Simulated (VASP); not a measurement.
# Band structure of LaPb₃

LaPb₃ in the cubic space group Pm3̄m, a = 4.971 Å. These bands were taken from an r²SCAN calculation by VASP (6 × 6 × 6 k-points). Zero is the Fermi level.

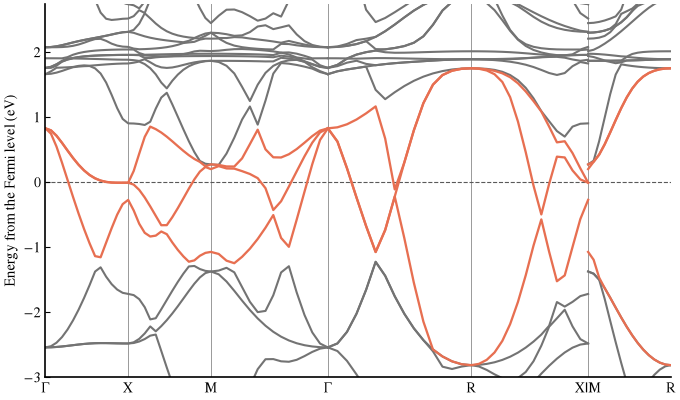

There is no gap: three bands pass through the Fermi level on the path. The lowest of them runs from −2.82 eV at R to 0.82 eV at Γ. Another, higher up, runs from −1.08 eV between Γ and R (about 33 % of the way from Γ) to 1.75 eV at R. No spin–orbit coupling is included, which for Pb changes the bands noticeably.

The run (VASP, SCF and bands, r2SCAN, LaPb3, 4 atoms, k-mesh 6×6×6, cutoff 400 eV) took 69 s on 4 MPI ranks of Intel Xeon 6975P-C (Granite Rapids), shared host.
